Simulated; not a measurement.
## Moving the knobs of a GW run on SrTiO3 (Tausonite)

A base run on SrTiO3 (Tausonite), then changed inputs.

Method: G0W0 on PBE, plane waves, PAW; PAW set soft_1.

### 1. Set-up

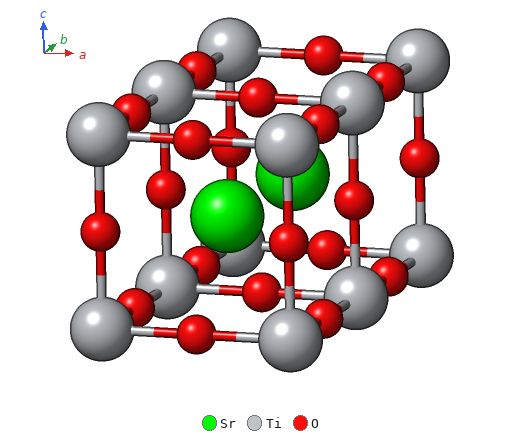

Start, viewed slightly off an axis; strontium green, titanium light grey, oxygen red. 1×2×1 cells are drawn. Some periodic images of atoms are drawn too.

As a file:

```cif
data_structure
_symmetry_space_group_name_H-M 'Pm-3m'
_symmetry_Int_Tables_number 221
_cell_length_a 3.9053
_cell_length_b 3.9053
_cell_length_c 3.9053
_cell_angle_alpha 90.000
_cell_angle_beta 90.000
_cell_angle_gamma 90.000
_cell_volume 59.56
loop_
_atom_site_label
_atom_site_type_symbol
_atom_site_symmetry_multiplicity
_atom_site_Wyckoff_symbol
_atom_site_fract_x
_atom_site_fract_y
_atom_site_fract_z
_atom_site_occupancy
Sr1 Sr 1 b 0.50000 0.50000 0.50000 1
Ti1 Ti 1 a 0.00000 0.00000 0.00000 1
O1 O 3 d 0.50000 0.00000 0.00000 1
```

The cell and positions come from the Crystallography Open Database and are kept as given unless a step says otherwise.

### 2. The base run: 4×4×4 mesh, 47 empty bands, screening to 50 eV, PAW set soft_1 files

Now the one-shot GW correction: screening in the RPA, then the self-energy of the levels asked for. This step takes PAW set soft_1 files.

Contents of input.yaml:

```yaml
crystal:
  lattice:
    - [3.90528, 0.0, 0.0]
    - [0.0, 3.90528, 0.0]
    - [0.0, 0.0, 3.90528]
  atoms:
    - { symbol: Sr, position: [0.5, 0.5, 0.5] }
    - { symbol: Ti, position: [0.0, 0.0, 0.0] }
    - { symbol: O, position: [0.5, 0.0, 0.0] }
    - { symbol: O, position: [0.0, 0.5, 0.0] }
    - { symbol: O, position: [0.0, 0.0, 0.5] }
kpoints:
  mp_grid: { grid: [4, 4, 4] }
hamiltonian:
  xc: pbe
  pseudopotentials: { kind: paw, paw: { folder: soft_1 } }
scf:
  occupations: { method: fixed }
gw:
  n_empty_bands: 47
  ecut_chi: 50
  qp_bands: [v2, c2]
  qp_kpoints: band_edges
  screening: { model: contour_deformation }
```

Launch:

```
dft run input.yaml --threads 2 --pin off --max-ram 73728MiB --backend cuda --events-out ev --progress --plain --runs-dir out --devices 1 --max-vram 13GiB
```

Numbers of over 12 decimals in the logs are rounded to 6 here.

Log:

```text
GPUs: using 1 of 1 available (devices: 1).
Engine: dft, x86_64-unknown-linux-gnu
Pseudopotentials: kind: paw
Pseudopotential: Sr, paw, valence charge 10, recommended cutoff 420 eV (normal), soft_1/Sr.paw
Pseudopotential: Ti, paw, valence charge 12, recommended cutoff 420 eV (normal), soft_1/Ti.paw
Pseudopotential: O, paw, valence charge 6, recommended cutoff 420 eV (normal), soft_1/O.paw
Functional definition: PBE
  parameter kappa = 0.804
  parameter beta = 0.066725
  exchange = pbe_x(kappa = kappa, mu = beta*pi^2/3)
  correlation = pbe_c(beta = beta)
device memory: the entry about to start is reckoned to put 0.6 GiB on a device that reports 38.3 GiB free (of which the cap on the GPU budget leaves the run 13.0 GiB)
GPU FFT provider: cuFFT
GPU libraries: cuBLAS 13.8.2, cuFFT 12.4.0, cuSOLVER 12.3.4
Crystal: 5 atoms, lattice volume = 59.560 Å³
Basis set: ecut = 420 eV, 1189 PW (Γ)
Bands: 25, of which v1, the nominal top of the filled ones, is band 20 counted from 1 (19 counted from 0)
Symmetry: 48 space group operations
Space group: Pm-3m (ITA 221), of the structure as read, at distance tolerance 3.9e-5 Å
k-points: 10 of 64
Non-local potential: Sr, projectors of the file, l = 0: 3, l = 1: 2, l = 2: 2
Non-local potential: Ti, projectors of the file, l = 0: 3, l = 1: 2, l = 2: 3, l = 3: 1
Non-local potential: O, projectors of the file, l = 0: 2, l = 1: 2, l = 2: 1
PAW form: soft (Blöchl's): semilocal exchange-correlation on the pseudo side does not see the compensation charge
PAW one-centre angular grid: Sr, 110 points (default); XC on 64 Gauss nodes
PAW one-centre angular grid: Ti, 590 points (default); XC on 64 Gauss nodes
PAW one-centre angular grid: O, 110 points (default); XC on 64 Gauss nodes
Initial density: superposition of atomic densities (chi_scale 0.1, normalization cell, long waves kept (reshape's long-wave potential 0.00 eV rms))
Initial wavefunctions: pseudopotential atomic-orbital guess
GPU buffer pool allocated for 19683 grid points (all kernels)
GPU transforms: local potential and band sums: pruned to the plane-wave sphere, on 25×27×27
Functional: x = pbe(κ = 0.804, μ = 0.219515), c = pbe(β = 0.066725)
SCF iter   1: F=—  HF=-7754.623308 eV  |F-HF|=—  |Δ(HF+E_count)|=         —  Δρ=4.99e-2  dr2=1.45e0  ethr=3.10e-3  ⟨swp⟩=4.2  Hψ=1029  notcnv=0  defer=22
preconditioner: auto → Resta (q_TF=auto, 2.553 Å⁻¹)  ε∞=5.2  [insulator: Δε(μ)=2.219 eV  Ē_g=12.922 eV  n_scr=18 (ndim 8)  ℏωp=26.4 eV  f_vac=0.000  ε∞_Penn≈5.2]
SCF iter   2: F=—  HF=-7754.485718 eV  |F-HF|=—  |Δ(HF+E_count)|=   1.38e-1  Δρ=2.74e-2  dr2=3.85e-1  ethr=3.10e-3  ⟨swp⟩=2.0  Hψ=369  notcnv=0  defer=15
SCF iter   3: F=—  HF=-7754.490329 eV  |F-HF|=—  |Δ(HF+E_count)|=   4.61e-3  Δρ=1.62e-2  dr2=1.58e-1  ethr=9.63e-4  ⟨swp⟩=2.1  Hψ=462  notcnv=0  defer=20
[...]
--- G₀W₀: contour deformation, 6 samples at zero and on the imaginary axis and 2 off it, 64 q-points, 47 empty bands' worth ---
  eigenvalues of the whole cell's RPA ε∞ on this k-mesh (on a slab, of 1 + 4πα/V) = 6.6486, 6.6486, 6.6486; static W/v taken at q = 0 is 0.150407
  bands read: the sum over 67 bands ends inside a degenerate multiplet in 4 slots, whose members it reads at an even weight; the widest, k=9: bands 66 to 68 (counted from 1) at 2/3 each
  gw.qp_kpoints: band_edges: 6 of 10 stored k-points solved, in 1 pass; an edge of the gap read off the rows below is read off those points alone
    valence top: of the k-points left out ik 7 came nearest to being solved in a further pass, in band 20 (counted from 1, as in the quasiparticle table): it holds the edge there only if its correction is more favourable than any solved in that band by at least 0.483 eV; those differ by 0.051 eV
    conduction bottom: of the k-points left out ik 3 came nearest to being solved in a further pass, in band 21 (counted from 1, as in the quasiparticle table): it holds the edge there only if its correction is more favourable than any solved in that band by at least 1.014 eV; those differ by 0.105 eV
  `?` marks the rows in doubt; gw_qp.tsv's column doubts and the gw_qp event give each row's grounds
    ik  band        ε_KS         Σx   Σc(E_QP)       V_xc       Z   E_QP_lin       E_QP  E_QP is
     0    19      9.6269   -26.3914     4.9441   -21.5155  0.7364     9.6950     9.6951  root
     0    20      9.6269   -26.3914     4.9441   -21.5155  0.7364     9.6950     9.6951  root
     0    21     11.8380   -12.6250    -5.9116   -20.3031  0.7452    13.6906    13.6046  root
     0    22     11.8380   -12.6250    -5.9116   -20.3031  0.7452    13.6906    13.6046  root
     1    19      9.3844   -26.1349     4.9230   -21.2600  0.7339     9.4325     9.4326  root
     1    20      9.3844   -26.1349     4.9230   -21.2600  0.7339     9.4325     9.4326  root
     1    21     11.9183   -12.7745    -6.0200   -20.5858  0.7422    13.8023    13.7095  root
     1    22     12.8943   -14.2172    -5.8792   -21.8816  0.7240    14.7841    14.6795  root ?
     2    19      9.2503   -26.1212     5.0130   -21.1271  0.7324     9.2693     9.2693  root
[...]
2    22     13.7559   -14.8731    -6.4994   -23.2091  0.7005    15.7387    15.5925  root ?
[...]
5    21     13.7643   -14.7836    -6.6172   -23.2515  0.6998    15.7650    15.6149  root ?
     5    22     13.7643   -14.7836    -6.6172   -23.2515  0.6998    15.7650    15.6149  root ?
     8    19      9.3003   -25.2169     5.0821   -20.0705  0.7234     9.2359     9.2360  root
     8    20      9.9213   -25.9825     5.0889   -20.9180  0.7291     9.9457     9.9457  root
     8    21     14.0457   -14.5478    -6.9389   -23.3448  0.6935    16.0606    15.9039  root ?
     8    22     14.0457   -14.5478    -6.9389   -23.3448  0.6935    16.0606    15.9039  root ?
     9    19      9.9656   -26.0821     5.0980   -21.0149  0.7295     9.9963     9.9964  root
     9    20      9.9656   -26.0821     5.0980   -21.0149  0.7295     9.9963     9.9964  root
     9    21     14.4354   -14.5039    -7.4192   -23.7947  0.6792    16.4785    16.3071  root ?
     9    22     14.4354   -14.5039    -7.4192   -23.7947  0.6792    16.4785    16.3071  root ?
[key lines of the parts left out:]
SCF converged after 9 iterations
Free energy (F): -7754.480217 eV
Fermi energy:    9.965625 eV
```

Elapsed: 3.6 s, on 1 × NVIDIA H100 80GB HBM3 (shared by 6 runs) with 2 threads of AMD EPYC 7R13 (Zen 3), shared host; peak memory 1 GiB.

This step gave:

```yaml
bands_summed: 67
rpa_eps_infinity_on_this_mesh_eigenvalues: 6.649, 6.649, 6.649
plane_waves_in_the_screening_matrix: 57
q_points_in_the_mesh: 64
g0w0_gap_on_the_mesh: 3.608 eV
k_of_the_valence_top: -0.5, -0.5, -0.5
k_of_the_conduction_bottom: 0, 0, 0
starting_gap_on_the_mesh: 1.872 eV
z_at_the_valence_top: 0.7295
z_at_the_conduction_bottom: 0.7452
least_direct_g0w0_gap_on_the_computed_points: 3.909 eV
```

The gap on the mesh goes from 1.87 eV to 3.61 eV, a correction of +1.74 eV. Between the two edge states, bare exchange in place of the xc potential would open the gap by 12.75 eV, and correlation takes back 11.01 eV.

### 3. Variant: fewer bands

input.yaml, as its differences from that of step 2:

```diff
@@ -19,4 +19,4 @@
 gw:
-  n_empty_bands: 47
-  ecut_chi: 50
+  n_empty_bands: 45
+  ecut_chi: 60
   qp_bands: [v2, c2]
```

Log:

```text
GPUs: using 1 of 1 available (devices: 1).
[...]
GPU FFT provider: cuFFT
GPU libraries: cuBLAS 13.8.2, cuFFT 12.4.0, cuSOLVER 12.3.4
Crystal: 5 atoms, lattice volume = 59.560 Å³
Basis set: ecut = 420 eV, 1189 PW (Γ)
Bands: 25, of which v1, the nominal top of the filled ones, is band 20 counted from 1 (19 counted from 0)
Symmetry: 48 space group operations
[...]
k-points: 10 of 64
[...]
GPU buffer pool allocated for 19683 grid points (all kernels)
[...]
SCF iter   1: F=—  HF=-7754.623308 eV  |F-HF|=—  |Δ(HF+E_count)|=         —  Δρ=4.99e-2  dr2=1.45e0  ethr=3.10e-3  ⟨swp⟩=4.2  Hψ=1029  notcnv=0  defer=22
[...]
SCF iter   9: F=-7754.480217 eV  HF=-7754.480217 eV  |F-HF|=2.20e-9  |Δ(HF+E_count)|=   4.55e-8  Δρ=2.30e-6  dr2=3.09e-9  ethr=2.50e-10  ⟨swp⟩=9.4  Hψ=984  notcnv=0
SCF 1 converged in 9 iterations: F = -7754.480217 eV  dr2 = 3.09e-9
[...]
NSCF: frozen V_eff on 10 k-points, pencils in batches of 32, up to order 100
[...]
NSCF: frozen V_eff on 10 k-points
G₀W₀ screening: q 1/10
[... further progress lines ...]
SCF converged after 9 iterations
Free energy (F): -7754.480217 eV
[...]
Internal energy: -7754.480217 eV  (E = F + TS)
E sigma→0 (E₀):  -7754.480217 eV
Fermi energy:    9.965625 eV
[...]
--- Band table (eV; the first three rows and the last of 10) ---
  k-point 0: bands = [... 16 lower, 8.7976, 9.6269, 9.6269, 9.6269, 11.8380, 11.8380, 11.8380, 14.2923, ... 1 higher]
  k-point 1: bands = [... 16 lower, 8.3073, 8.3641, 9.3844, 9.3844, 11.9183, 12.8943, 12.8943, 14.3013, ... 1 higher]
  k-point 2: bands = [... 16 lower, 7.6173, 7.9967, 9.2503, 9.2503, 12.0026, 13.7559, 13.7559, 14.3067, ... 1 higher]
  k-point 9: bands = [... 16 lower, 6.2415, 9.9656, 9.9656, 9.9656, 14.4354, 14.4354, 14.4354, 16.9445, ... 1 higher]
[...]
0    19      9.6269   -26.3914     5.0073   -21.5155  0.7337     9.7579     9.7583  root
     0    20      9.6269   -26.3914     5.0073   -21.5155  0.7337     9.7579     9.7583  root
     0    21     11.8380   -12.6250    -5.9275   -20.3031  0.7427    13.6730    13.5886  root
     0    22     11.8380   -12.6250    -5.9275   -20.3031  0.7427    13.6730    13.5886  root
     1    19      9.3844   -26.1349     4.9824   -21.2600  0.7313     9.4917     9.4919  root
     1    20      9.3844   -26.1349     4.9824   -21.2600  0.7313     9.4917     9.4919  root
     1    21     11.9183   -12.7745    -6.0383   -20.5858  0.7397    13.7821    13.6913  root
     1    22     12.8943   -14.2172    -5.8988   -21.8816  0.7210    14.7619    14.6599  root ?
     2    19      9.2503   -26.1212     5.0713   -21.1271  0.7300     9.3275     9.3277  root
[...]
2    22     13.7559   -14.8731    -6.5285   -23.2091  0.6970    15.7034    15.5634  root ?
[...]
5    21     13.7643   -14.7836    -6.6476   -23.2515  0.6963    15.7279    15.5845  root ?
     5    22     13.7643   -14.7836    -6.6476   -23.2515  0.6963    15.7279    15.5845  root ?
     8    19      9.3003   -25.2169     5.1315   -20.0705  0.7204     9.2854     9.2854  root
     8    20      9.9213   -25.9825     5.1378   -20.9180  0.7258     9.9946     9.9947  root
     8    21     14.0457   -14.5478    -6.9748   -23.3448  0.6899    16.0174    15.8680  root ?
     8    22     14.0457   -14.5478    -6.9748   -23.3448  0.6899    16.0174    15.8680  root ?
     9    19      9.9656   -26.0821     5.1474   -21.0149  0.7262    10.0457    10.0459  root
     9    20      9.9656   -26.0821     5.1474   -21.0149  0.7262    10.0457    10.0459  root
     9    21     14.4354   -14.5039    -7.4625   -23.7947  0.6755    16.4252    16.2638  root ?
     9    22     14.4354   -14.5039    -7.4625   -23.7947  0.6755    16.4252    16.2638  root ?
```

Run time: 6.2 s. Hardware: 1 × NVIDIA H100 80GB HBM3 (shared by 6 runs) with 2 threads; peak memory 1 GiB.

Against the base:

```tsv
setting	base	variant
empty bands	47	45
screening cutoff (eV)	50	60
```

```tsv
quantity	variant	base
starting gap on the mesh	1.872	1.872
G0W0 gap on the mesh	3.543	3.608
least direct G0W0 gap on the computed points	3.830	3.909
Z at the valence top	0.726	0.729
Z at the conduction bottom	0.743	0.745
```

### 4. Summary of results

* base: 3.61 eV, 3.6 s
* fewer bands: 3.54 eV, 6.2 s

In words: Fewer bands: the gap moves by −0.07 eV; such settings are too crude to quote. The variant differs from the base in empty bands and screening cutoff together, so the change can't be laid to one of them. All runs here use a coarse mesh and modest cutoffs; they test settings and are not final values. The 4×4×4 mesh is coarse for this cell (its supercell is 16 Å along the shortest edge). The RPA ε∞ on it, from the PBE start, is 6.65; such meshes misread the long-range screening, most where the gap is narrow. This is the ideal cubic cell; many perovskites, halides above all, are cubic only on average, and local tilts or off-centring can widen the gap. The many-body steps are scalar-relativistic: spin-orbit coupling is not in them.

[Paths, hosts, dates, memory and timing lines, banners, echoed tables and standing remarks are left out of the program output.]

[Logs are printed without paths, hosts, clocks, repeated set-up lines and the standing remarks that a program may print on its own settings, such as how far it seeks lower states.]

[Runs of the session that timed out or met a known fault of the program may be left out.]

[Cells called generated may have been cut or substituted from an entry of the Crystallography Open Database or the Materials Project.]

[Hosts, paths, dates, database ids (printed as entryN), source tags and the programs' standing remarks are cut or masked in the printed files.]
